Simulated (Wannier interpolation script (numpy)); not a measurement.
# Where the Berry curvature of FeCo sits

FeCo in the cubic space group Pm3̄m; a = 2.857 Å. PBE with spin–orbit coupling in Quantum ESPRESSO; Wannier functions on 5 × 5 × 5 k-points give the curvature at any point between. The map shows the z component of the Berry curvature of the filled states on the plane through Γ at right angles to z, over one repeat of the reciprocal lattice. x, y and z run along the cube edges. The majority spins point along +z; turning them round would reverse the colours.

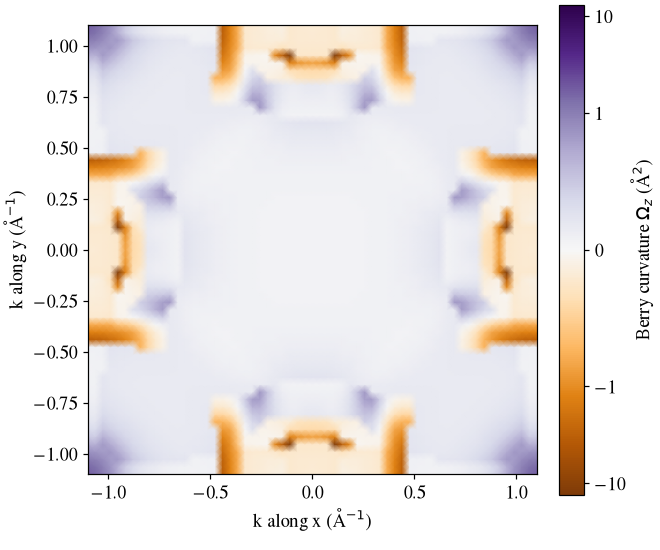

The curvature is uneven: 7 % of the points hold half of its total size. Sampled on 61 × 61 points, the values run from −13.2 to 1.6 Å², and the colour scale is logarithmic away from zero. The points lie 0.037 Å⁻¹ apart; finer structure doesn't show, so thin lines can break up into dashes, and the extremes depend on the spacing. Large values arise where a filled and an empty band nearly touch. Sums over the zone, such as the Hall conductivity, therefore need dense meshes.

Values given without a source come from calculations.

Measured cost of this study's runs, whether or not they are used above (PBE, spin-orbit, FeCo, 2 atoms, cutoff 1115.7 eV), on shared hosts:

| program | run | k-mesh | hardware | wall time |
| --- | --- | --- | --- | --- |
| Quantum ESPRESSO's pw.x | SCF | 7×7×7 | 4 MPI ranks of Arm Neoverse N1 | 53 s |
| Quantum ESPRESSO's pw.x | states at fixed density | 5×5×5 | 4 MPI ranks of Arm Neoverse N1 | 3.3 min |
| Wannier interpolation script | sums over meshes up to 90×90×90 | 5×5×5 | 4 threads of Arm Neoverse N1 | 3.7 min |

Each time is that of one step. Some steps read the files of earlier runs, which need not all be listed here.
